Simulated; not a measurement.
**FeCo3: a changed input and its effect**

System: FeCo3 (4 atoms in the cell).
Method of run A: DFT PBE, scalar-relativistic, plane waves, PAW, spin-polarised.

The structure derives from a Materials Project entry. Text and figures count atoms from 1; the logs count them from 0 in places.

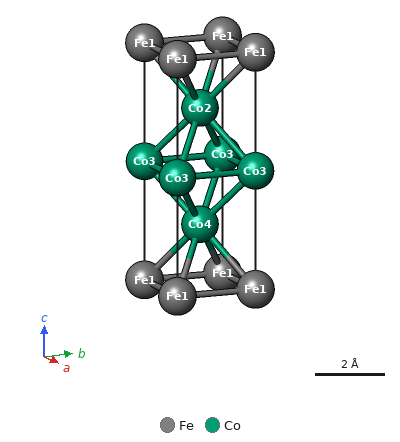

Figure 1. The structure as given in the input (ball-and-stick view of the cell of the calculation, seen slightly off an axis; atoms are numbered from 1 in the order of the input). Near neighbours in the crystal (not all of them lie inside the picture): Fe has 8 Co at 2.50 Å and 4 Fe at 2.47 Å; Co has 8 Co at 2.46 to 2.47 Å and 4 Fe at 2.50 Å; Co has 12 Co at 2.46 to 2.47 Å.

Input, run A:
```yaml
crystal:
  lattice:
    - [2.46601, 0.0, 0.0]
    - [0.0, 2.46601, 0.0]
    - [0.0, 0.0, 7.063459]
  atoms:
    - { symbol: Fe, position: [0.0, 0.0, 0.0], spin: 4.0 }
    - { symbol: Co, position: [0.5, 0.5, 0.745404], spin: 3.0 }
    - { symbol: Co, position: [0.0, 0.0, 0.5], spin: 3.0 }
    - { symbol: Co, position: [0.5, 0.5, 0.254596], spin: 3.0 }
basis:
  ecutwfc: 420
kpoints:
  mp_grid: { grid: [16, 16, 6] }
hamiltonian:
  xc: pbe
scf:
  occupations: { method: gaussian, width: 0.1 }
  lower_state_search: "off"
output:
  forces: true
  stress: true
  eigenvalues: true
  populations: true
magnetization:
  spin_polarized: true
```

Command:
```bash
dft run input.yaml --threads 1 --pin off --max-ram 2560MiB --backend cpu --events-out ev --progress --plain --runs-dir out
```

Hardware: 1 thread of AMD EPYC (Zen 3), 32 GiB of memory available, shared host.

Output, shortened to warnings, some set-up lines, iterations and results (run A):
```
Basis set: ecut = 420 eV, 807 PW (Γ), exchange–correlation on 36×36×96 points (8 copies of the dense FFT grid, shifted against one another)
Symmetry: 16 space group operations
k-points: 180 of 1536
Initial density: superposition of atomic densities (chi_scale 0.1, normalization cell)
[...]
SCF iter   1: F=—  HF=-19857.816416 eV  |F-HF|=—  |Δ(HF+E_count)|=         —  Δρ=1.31e-1 (↑1.31e-1 ↓8.50e-2)  dr2=9.28e-1  dr2_m=4.46e0  M=8.404 μB ∫|m|=8.736 μB  β_m=0.30  …
SCF iter   2: F=—  HF=-19858.187537 eV  |F-HF|=—  |Δ(HF+E_count)|=   3.71e-1  Δρ=8.94e-2 (↑8.94e-2 ↓7.28e-2)  dr2=2.45e-1  dr2_m=2.53e0  M=8.172 μB ∫|m|=8.568 μB  β_m=0.65  …
SCF iter   3: F=—  HF=-19860.196503 eV  |F-HF|=—  |Δ(HF+E_count)|=    2.01e0  Δρ=2.26e-1 (↑9.38e-2 ↓2.26e-1)  dr2=3.40e1  dr2_m=2.99e0  M=7.047 μB ∫|m|=7.599 μB  β_m=0.33  …
SCF iter   4: F=—  HF=-19858.791751 eV  |F-HF|=—  |Δ(HF+E_count)|=    1.40e0  Δρ=3.73e-2 (↑2.96e-2 ↓3.73e-2)  dr2=6.35e-1  dr2_m=2.72e-1  M=7.528 μB ∫|m|=8.062 μB  β_m=0.37  …
SCF iter   5: F=—  HF=-19858.817028 eV  |F-HF|=—  |Δ(HF+E_count)|=   2.53e-2  Δρ=8.48e-3 (↑8.48e-3 ↓4.65e-3)  dr2=3.87e-2  dr2_m=8.67e-3  M=7.262 μB ∫|m|=7.826 μB  β_m=0.55  …
[... 7 lines ...]
SCF iter  13: F=—  HF=-19858.816746 eV  |F-HF|=—  |Δ(HF+E_count)|=   3.42e-6  Δρ=9.08e-5 (↑3.64e-5 ↓9.08e-5)  dr2=6.51e-6  dr2_m=4.11e-7  M=7.303 μB ∫|m|=7.822 μB  β_m=0.97  …
SCF iter  14: F=—  HF=-19858.816746 eV  |F-HF|=—  |Δ(HF+E_count)|=   8.95e-8  Δρ=6.31e-5 (↑3.19e-5 ↓6.31e-5)  dr2=2.62e-6  dr2_m=2.41e-7  M=7.303 μB ∫|m|=7.821 μB  β_m=0.68  …
SCF iter  15: F=—  HF=-19858.816746 eV  |F-HF|=—  |Δ(HF+E_count)|=   1.54e-7  Δρ=1.87e-5 (↑9.05e-6 ↓1.87e-5)  dr2=5.11e-7  dr2_m=1.52e-8  M=7.303 μB ∫|m|=7.822 μB  β_m=0.51  …
SCF iter  16: F=-19858.816746 eV  HF=-19858.816746 eV  |F-HF|=3.27e-8  |Δ(HF+E_count)|=   1.44e-8  Δρ=3.70e-6 (↑3.03e-6 ↓3.70e-6)  dr2=3.47e-8  dr2_m=7.82e-10  M=7.303 μB …
SCF 1 converged in 16 iterations: F = -19858.816746 eV  dr2 = 3.47e-8
SCF converged after 16 iterations
Magnetization: 7.3027 μB (37.1513 up, 29.8487 down)
Absolute magnetization: 7.8232 μB (∫|ρ↑−ρ↓|, with the PAW one-centre terms)
Spin contamination: 0.1133 ħ² per cell (⟨S²⟩ above its minimum at these occupations)
Per-site moments (μB) at R_I (Å): [(2.445126162568567, 1.0172291249999998), (1.6707930198555097, 1.014220151917746), (1.7384893883645824, 1.014220151917746), (1.6707930198555094, 1.014220151917746)]
Free energy (F): -19858.816746 eV
Harris-Foulkes:  -19858.816746 eV  (|F-HF|=3.27e-8)
Internal energy: -19858.796121 eV  (E = F + TS)
E sigma→0 (E₀):  -19858.806433 eV
Entropy (-TS):   -0.020624 eV (-5.156 meV/atom)
Fermi energy:    19.237690 eV
--- Per-component energies (eV) ---
  E_band       = -911.001677
  E_kinetic    = 1714.301541
  E_local      = -10487.185732  (includes V_loc(G=0)·N_el)
  E_nonlocal   = 1581.412136
  E_hartree    = 4407.477016
  E_xc         = -596.014015
  E_vxc        = -768.875321  (∫ρ·V_xc dr)
  E_paw        = -5912.484659  (= ΣΔE_a)
  E_vpaw       = -1765.614816  (= ΣTr[D̂ρ^β])
  E_aug_tail   = 0.001148  (compensation charges beyond the density's cutoff)
  E_ewald      = -10566.303556
  E_smearing   = -0.020624  (= −TS)
  E_closure    = -0.000000  (closes the sum)
  Σ components = -19858.816746   (vs F -19858.816746, Δ=0.00e0)
--- Forces (eV/Å), atoms counted from 1 ---
  atom   1  Fe    -0.00000000    -0.00000000     0.00000000
  atom   2  Co     0.00000000     0.00000000    -0.15322741
  atom   3  Co    -0.00000000    -0.00000000     0.00000000
  atom   4  Co     0.00000000     0.00000000     0.15322741
  max |Σ_I F_I| component: 2.56e-30 eV/Å
--- Stress (GPa, compression-positive) ---
        7.912126       0.000000       0.000000
        0.000000       7.912126       0.000000
        0.000000       0.000000       7.607471
  P = ⅓ Tr σ = 7.8106 GPa (78.106 kbar)
--- Löwdin populations: 4 sites ---
  site symbol       q [e]    m [muB]
     0     Fe     15.7949     2.5015
     1     Co     16.7695     1.6622
     2     Co     16.7733     1.7234
     3     Co     16.7695     1.6622
  spilling = 0.013325 (of n_electrons = 67.000000)
```

The input of run B differs as follows (lines with − go, lines with + come):
```diff
-    - { symbol: Fe, position: [0.0, 0.0, 0.0], spin: 4.0 }
-    - { symbol: Co, position: [0.5, 0.5, 0.745404], spin: 3.0 }
-    - { symbol: Co, position: [0.0, 0.0, 0.5], spin: 3.0 }
-    - { symbol: Co, position: [0.5, 0.5, 0.254596], spin: 3.0 }
+    - { symbol: Fe, position: [0.0, 0.0, 0.0], spin: 0.5 }
+    - { symbol: Co, position: [0.5, 0.5, 0.745404], spin: 0.5 }
+    - { symbol: Co, position: [0.0, 0.0, 0.5], spin: 0.5 }
+    - { symbol: Co, position: [0.5, 0.5, 0.254596], spin: 0.5 }
```

Predict how the results change.

The energy is the same within 0.01 meV per atom. The SCF takes 37 iterations against 16.

Output, shortened to warnings, some set-up lines, iterations and results (run B):
```
Basis set: ecut = 420 eV, 807 PW (Γ), exchange–correlation on 36×36×96 points (8 copies of the dense FFT grid, shifted against one another)
Symmetry: 16 space group operations
k-points: 180 of 1536
Initial density: superposition of atomic densities (chi_scale 0.1, normalization cell)
[...]
SCF iter   1: F=—  HF=-19858.598721 eV  |F-HF|=—  |Δ(HF+E_count)|=         —  Δρ=6.17e-2 (↑6.17e-2 ↓5.56e-2)  dr2=6.40e0  dr2_m=6.18e-2  M=1.779 μB ∫|m|=1.818 μB  β_m=0.30  …
SCF iter   2: F=—  HF=-19859.289547 eV  |F-HF|=—  |Δ(HF+E_count)|=   6.91e-1  Δρ=1.47e-1 (↑1.38e-1 ↓1.47e-1)  dr2=5.15e1  dr2_m=5.26e-2  M=1.867 μB ∫|m|=1.924 μB  β_m=0.30  …
SCF iter   3: F=—  HF=-19858.336188 eV  |F-HF|=—  |Δ(HF+E_count)|=   9.53e-1  Δρ=5.39e-2 (↑5.39e-2 ↓4.23e-2)  dr2=5.43e0  dr2_m=4.46e-2  M=1.873 μB ∫|m|=1.955 μB  β_m=0.30  …
SCF iter   4: F=—  HF=-19858.269835 eV  |F-HF|=—  |Δ(HF+E_count)|=   6.64e-2  Δρ=5.38e-2 (↑3.18e-2 ↓5.38e-2)  dr2=2.41e0  dr2_m=1.36e-1  M=2.073 μB ∫|m|=2.169 μB  β_m=1.00  …
SCF iter   5: F=—  HF=-19858.184446 eV  |F-HF|=—  |Δ(HF+E_count)|=   8.54e-2  Δρ=8.28e-3 (↑6.62e-3 ↓8.28e-3)  dr2=1.89e-2  dr2_m=1.58e-2  M=2.160 μB ∫|m|=2.301 μB  β_m=1.00  …
[... 28 lines ...]
SCF iter  34: F=—  HF=-19858.816746 eV  |F-HF|=—  |Δ(HF+E_count)|=   5.03e-6  Δρ=3.91e-5 (↑8.27e-6 ↓3.91e-5)  dr2=7.60e-7  dr2_m=1.17e-7  M=7.303 μB ∫|m|=7.822 μB  β_m=0.94  …
SCF iter  35: F=—  HF=-19858.816746 eV  |F-HF|=—  |Δ(HF+E_count)|=   1.31e-7  Δρ=6.88e-5 (↑2.62e-5 ↓6.88e-5)  dr2=5.17e-6  dr2_m=2.18e-7  M=7.303 μB ∫|m|=7.821 μB  β_m=0.61  …
SCF iter  36: F=—  HF=-19858.816746 eV  |F-HF|=—  |Δ(HF+E_count)|=   1.45e-7  Δρ=2.42e-5 (↑6.51e-6 ↓2.42e-5)  dr2=4.16e-7  dr2_m=3.57e-8  M=7.303 μB ∫|m|=7.821 μB  β_m=0.49  …
SCF iter  37: F=-19858.816746 eV  HF=-19858.816746 eV  |F-HF|=2.11e-8  |Δ(HF+E_count)|=   1.31e-8  Δρ=4.16e-6 (↑2.66e-6 ↓4.16e-6)  dr2=2.31e-8  dr2_m=9.89e-10  M=7.303 μB …
SCF 1 converged in 37 iterations: F = -19858.816746 eV  dr2 = 2.31e-8
SCF converged after 37 iterations
Magnetization: 7.3027 μB (37.1513 up, 29.8487 down)
Absolute magnetization: 7.8232 μB (∫|ρ↑−ρ↓|, with the PAW one-centre terms)
Spin contamination: 0.1133 ħ² per cell (⟨S²⟩ above its minimum at these occupations)
Per-site moments (μB) at R_I (Å): [(2.4451741352187755, 1.0172291249999998), (1.670778947381946, 1.014220151917746), (1.738453201827677, 1.014220151917746), (1.670778947381946, 1.014220151917746)]
Free energy (F): -19858.816746 eV
Harris-Foulkes:  -19858.816746 eV  (|F-HF|=2.11e-8)
Internal energy: -19858.796121 eV  (E = F + TS)
E sigma→0 (E₀):  -19858.806433 eV
Entropy (-TS):   -0.020625 eV (-5.156 meV/atom)
Fermi energy:    19.237682 eV
--- Per-component energies (eV) ---
  E_band       = -911.001763
  E_kinetic    = 1714.301516
  E_local      = -10487.192515  (includes V_loc(G=0)·N_el)
  E_nonlocal   = 1581.414139
  E_hartree    = 4407.483056
  E_xc         = -596.013968
  E_vxc        = -768.875261  (∫ρ·V_xc dr)
  E_paw        = -5912.485941  (= ΣΔE_a)
  E_vpaw       = -1765.614614  (= ΣTr[D̂ρ^β])
  E_aug_tail   = 0.001148  (compensation charges beyond the density's cutoff)
  E_ewald      = -10566.303556
  E_smearing   = -0.020625  (= −TS)
  E_closure    = -0.000000  (closes the sum)
  Σ components = -19858.816746   (vs F -19858.816746, Δ=0.00e0)
--- Forces (eV/Å), atoms counted from 1 ---
  atom   1  Fe    -0.00000000     0.00000000     0.00000000
  atom   2  Co     0.00000000     0.00000000    -0.15342685
  atom   3  Co     0.00000000     0.00000000     0.00000000
  atom   4  Co     0.00000000     0.00000000     0.15342685
  max |Σ_I F_I| component: 1.77e-30 eV/Å
--- Stress (GPa, compression-positive) ---
        7.912439       0.000000       0.000000
        0.000000       7.912439       0.000000
        0.000000       0.000000       7.607858
  P = ⅓ Tr σ = 7.8109 GPa (78.109 kbar)
--- Löwdin populations: 4 sites ---
  site symbol       q [e]    m [muB]
     0     Fe     15.7948     2.5015
     1     Co     16.7695     1.6621
     2     Co     16.7734     1.7233
     3     Co     16.7695     1.6621
  spilling = 0.013325 (of n_electrons = 67.000000)
```

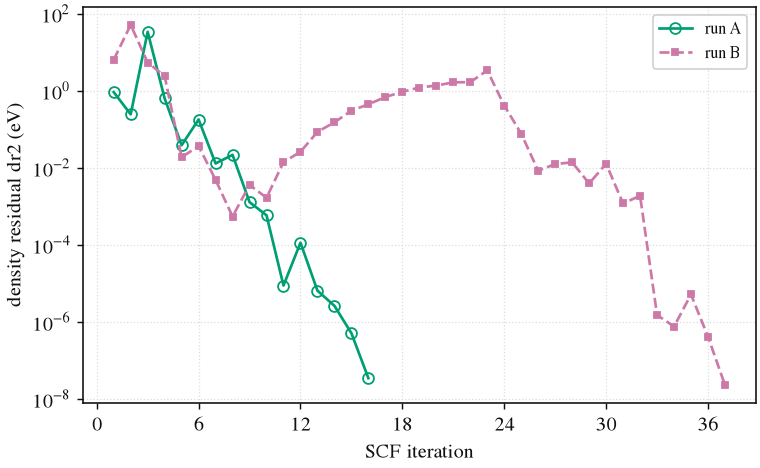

Figure 2. Convergence of the two runs: density residual dr2 against the SCF iteration. Run A takes 16 iterations in all, and run B takes 37.

The two runs side by side:

```tsv
quantity	run A	run B
outcome	converged	converged
free energy per atom (eV)	−4964.7042	−4964.7042
energy per atom, smearing taken to zero (eV)	−4964.7016	−4964.7016
gap on the mesh (eV)	0.00	0.00
net moment of the cell (μB)	7.30	7.30
absolute moment of the cell (μB)	7.82	7.82
pressure (GPa)	7.81	7.81
largest force (eV/Å)	0.153	0.153
SCF iterations	16	37
irreducible k-points	180	180
plane waves at Γ	807	807
wall time (shared host)	79 s	1.7 min
```

For both runs: The cell is under a pressure of 7.8 GPa at this level, so it is not at its equilibrium volume.
